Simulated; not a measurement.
Field-gradient calculation, with input and output: ZnCu

ZnCu (Pm-3m, 2 atoms in the cell), computed with DFT, r2SCAN, plane-wave PAW, default files, scalar-relativistic, no spin polarisation.

It belongs to a series of runs on one base structure; here: functional r2SCAN at the relaxed positions. Figures and captions count atoms from 1; the log counts them from 0 in places.

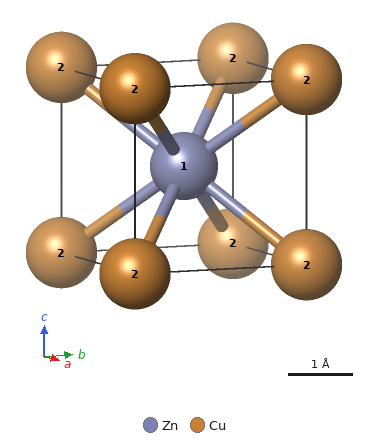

The structure (ball-and-stick view of the cell of the calculation, seen slightly off an axis; atoms are numbered from 1 in the order of the input). Near neighbours in the crystal (not all of them lie inside the picture): Zn has 8 Cu at 2.55 Å; Cu has 8 Zn at 2.55 Å.

Summary:

```csv
quantity,value
outcome,converged
space group (tolerance 0.01 Å),Pm-3m (221)
electrons treated,31
free energy,−9957.1256 eV
Fermi energy,14.237 eV
pressure,−3.50 GPa
field gradient V_zz (10²¹ V/m²),zero at all sites
largest force (length of the vector),under 0.001 eV/Å
hardware,"1 thread of Arm Neoverse V2, 112 GiB of memory available, shared host"
wall time,7.7 s
peak memory,0.42 GiB
```

The input:
```yaml
crystal:
  lattice:
    - [2.945, 0.0, 0.0]
    - [0.0, 2.945, 0.0]
    - [0.0, 0.0, 2.945]
  atoms:
    - { symbol: Zn, position: [0.5, 0.5, 0.5] }
    - { symbol: Cu, position: [0.0, 0.0, 0.0] }
kpoints:
  mp_grid: { grid: [11, 11, 11] }
scf:
  occupations: { method: fermi_dirac, width: 0.05 }
hamiltonian:
  xc: r2scan
  pseudopotentials: { kind: paw }
output:
  forces: true
  stress: true
  populations: true
  efg:
    quadrupole_moments_barn: { Zn: 0.122, Cu: -0.22 }
    contact_densities: true
```

Launched with:
```bash
dft run input.yaml --threads 1 --pin off --max-ram 3072MiB --backend cpu --events-out ev --progress --plain --runs-dir out
```

Output:
```
Engine: dft, aarch64-unknown-linux-gnu
Pseudopotentials: kind: paw
Pseudopotential: Zn, paw, valence charge 12, recommended cutoff 500 eV (meta_gga), Zn.paw
Pseudopotential: Cu, paw, valence charge 19, recommended cutoff 500 eV (meta_gga), Cu.paw
Functional definition: r2SCAN
  parameter k0 = 0.174
  parameter k1 = 0.065
  parameter a1 = 4.9479
  exchange = r2scan_x(k0 = k0, k1 = k1, a1 = a1)
  correlation = r2scan_c
Crystal: 2 atoms, lattice volume = 25.542 Å³
Basis set: ecut = 500 eV, 619 PW (Γ), exchange–correlation on 96×96×96 points (64 copies of the dense FFT grid, shifted against one another)
Bands: 20, of which v1, the nominal top of the filled ones, is band 16 counted from 1 (15 counted from 0)
Symmetry: 48 space group operations
Space group: Pm-3m (ITA 221), of the structure as read, at distance tolerance 2.9e-5 Å
k-points: 56 of 1331
Non-local potential: Zn, projectors of the file, l = 0: 2, l = 1: 2, l = 2: 3, l = 3: 1
Non-local potential: Cu, projectors of the file, l = 0: 3, l = 1: 2, l = 2: 3, l = 3: 1
PAW form: soft (Blöchl's): semilocal exchange-correlation on the pseudo side does not see the compensation charge
PAW frozen core: Zn, regenerated for the run's functional (the file was generated under x = pbe(κ = 0.804, μ = 0.2195149727645171), c = pbe(β = 0.06672455060314922))
PAW frozen core: Cu, regenerated for the run's functional (the file was generated under x = pbe(κ = 0.804, μ = 0.2195149727645171), c = pbe(β = 0.06672455060314922))
PAW one-centre angular grid: Zn, 590 points (default); XC on 261 of its mesh's 2673 points in the sphere
PAW one-centre angular grid: Cu, 590 points (default); XC on 160 Gauss nodes
Initial density: superposition of atomic densities (neutral atoms: chi_scale 0, normalization atom), corrected by the library's trained network
Initial wavefunctions: pseudopotential atomic-orbital guess
Functional: x = r2scan, c = r2scan; τ floored in thin density (d = 2e-4 eV/Å³)
SCF iter   1: F=—  HF=-9957.155386 eV  |F-HF|=—  |Δ(HF+E_count)|=         —  Δρ=3.30e-2  dr2=1.54e-1  dr2_τ=2.10e-3  ethr=1.77e-3  ⟨swp⟩=5.5  Hψ=4852  notcnv=0
preconditioner: auto → none  [metal: Δε(μ)=0.044 eV  Ē_g=13.569 eV  σ=0.050 eV  W_gap=0.21  n_scr=6 (ndim 8)  ℏωp=35.2 eV  f_vac=0.000  D(μ)=0.52/eV (n_scr^D=0)  sad-step TF]
SCF iter   2: F=—  HF=-9957.138257 eV  |F-HF|=—  |Δ(HF+E_count)|=   1.71e-2  Δρ=1.21e-2  dr2=1.70e-2  dr2_τ=1.25e-3  ethr=4.97e-4  ⟨swp⟩=3.3  Hψ=2616  notcnv=0  defer=20
SCF iter   3: F=—  HF=-9957.127679 eV  |F-HF|=—  |Δ(HF+E_count)|=   1.06e-2  Δρ=7.19e-3  dr2=9.47e-3  dr2_τ=5.66e-5  ethr=5.47e-5  ⟨swp⟩=2.4  Hψ=2226  notcnv=0  defer=20
SCF iter   4: F=—  HF=-9957.126453 eV  |F-HF|=—  |Δ(HF+E_count)|=   1.23e-3  Δρ=4.31e-3  dr2=2.94e-3  dr2_τ=1.36e-5  ethr=3.06e-5  ⟨swp⟩=2.0  Hψ=2289  notcnv=0  defer=20
SCF iter   5: F=—  HF=-9957.125631 eV  |F-HF|=—  |Δ(HF+E_count)|=   8.22e-4  Δρ=1.61e-3  dr2=4.11e-4  dr2_τ=1.19e-6  ethr=9.47e-6  ⟨swp⟩=2.0  Hψ=1816  notcnv=0  defer=20
SCF iter   6: F=—  HF=-9957.125607 eV  |F-HF|=—  |Δ(HF+E_count)|=   2.41e-5  Δρ=2.28e-4  dr2=6.21e-6  dr2_τ=2.31e-8  ethr=1.32e-6  ⟨swp⟩=2.0  Hψ=1671  notcnv=0  defer=20
SCF iter   7: F=—  HF=-9957.125604 eV  |F-HF|=—  |Δ(HF+E_count)|=   3.30e-6  Δρ=5.00e-5  dr2=2.47e-7  dr2_τ=1.29e-9  ethr=2.00e-8  ⟨swp⟩=2.0  Hψ=1904  notcnv=0  defer=20
SCF iter   8: F=-9957.125604 eV  HF=-9957.125604 eV  |F-HF|=1.31e-9  |Δ(HF+E_count)|=   8.76e-8  Δρ=4.61e-6  dr2=3.49e-9  dr2_τ=1.28e-10  ethr=3.23e-10  ⟨swp⟩=6.7  Hψ=5158  notcnv=0
SCF 1 converged in 8 iterations: F = -9957.125604 eV  dr2 = 3.49e-9
  greatest PAW one-centre occupation: 1.000 electrons in one spin orbital (limit 2), on the Cu atom at site 1 (counted from 0), in its partial waves of l = 0
SCF converged after 8 iterations
Free energy (F): -9957.125604 eV
Harris-Foulkes:  -9957.125604 eV  (|F-HF|=1.31e-9)
Internal energy: -9957.121612 eV  (E = F + TS)
E sigma→0 (E₀):  -9957.123608 eV
Entropy (-TS):   -0.003992 eV (-1.996 meV/atom)
Fermi energy:    14.237094 eV
--- Per-component energies (eV) ---
  E_band       = -350.084907
  E_kinetic    = 430.479956
  E_local      = -5806.793749  (includes V_loc(G=0)·N_el)
  E_nonlocal   = 1010.304609
  E_hartree    = 2540.352741
  E_xc         = -208.504254
  E_vxc        = -179.679300  (∫ρ·V_xc dr)
  E_paw        = -3525.529594  (= ΣΔE_a)
  E_vpaw       = -897.295661  (= ΣTr[D̂ρ^β])
  E_aug_tail   = 0.000115  (compensation charges beyond the density's cutoff)
  E_vtau       = 12.199488  (kinetic-family band-sum trace: ∫τ·v_τ [+ j·A + Jᵃ·Aᵃ] dr)
  E_ewald      = -4396.947710
  E_core_change = -0.483727  (= ΣΔE_core)
  E_smearing   = -0.003992  (= −TS)
  E_closure    = 0.000000  (closes the sum)
  Σ components = -9957.125604   (vs F -9957.125604, Δ=0.00e0)
--- Forces (eV/Å), atoms counted from 1 ---
  atom   1  Zn     0.00000000    -0.00000000    -0.00000000
  atom   2  Cu    -0.00000000    -0.00000000     0.00000000
  max |Σ_I F_I| component: 5.12e-29 eV/Å
--- Stress (GPa, compression-positive) ---
       -3.496553      -0.000000       0.000000
       -0.000000      -3.496553       0.000000
        0.000000       0.000000      -3.496553
  P = ⅓ Tr σ = -3.4966 GPa (-34.966 kbar)
--- PAW observables at the nuclei: V_zz in 10²¹ V/m², potentials from the cell's mean, atoms counted from 1 ---
  atom   1  Zn V_zz =    -0.000000   η = 0.0000   by run symmetry: forbidden   C_q = -0.0000 MHz
            electrostatic potential = -3949.493664 V   contact ρ = 166459.438745 e/Å³
  atom   2  Cu V_zz =    -0.000000   η = 0.0000   by run symmetry: forbidden   C_q = +0.0000 MHz
            electrostatic potential = -3761.405908 V   contact ρ = 147420.723998 e/Å³
--- Band table (eV; the first three rows and the last of 56) ---
  k-point 0: bands = ["-102.5432", "-58.3624", "-58.3624", "-58.3624", "3.5348", "6.1840", "6.1840", "6.9166", "6.9166", "6.9166", "10.6160", "10.6160", "11.5185", "11.5185", "11.5185", "20.8961", "20.8961", "20.8961", "25.8321", "25.8321"]
  k-point 1: bands = ["-102.5432", "-58.3632", "-58.3623", "-58.3623", "3.6911", "6.2020", "6.2167", "6.9029", "6.9029", "6.9231", "10.6073", "10.6294", "11.4674", "11.4674", "11.5127", "19.4933", "21.1322", "21.1322", "25.9153", "26.5903"]
  k-point 2: bands = ["-102.5431", "-58.3654", "-58.3622", "-58.3622", "4.1513", "6.2508", "6.3111", "6.8664", "6.8664", "6.9407", "10.5834", "10.6501", "11.3364", "11.3364", "11.4970", "17.1003", "21.8154", "21.8154", "26.1689", "27.0451"]
  k-point 55: bands = ["-102.5416", "-58.3709", "-58.3709", "-58.3709", "6.3059", "6.3253", "6.3253", "7.1843", "7.1843", "9.8328", "9.9350", "9.9350", "11.7318", "11.7318", "16.7256", "18.0931", "18.0931", "18.6577", "19.8957", "19.8957"]
--- Löwdin populations: 2 sites ---
  site symbol       q [e]
     0     Zn     11.2055
     1     Cu     19.0725
  spilling = 0.023291 (of n_electrons = 31.000000)
```
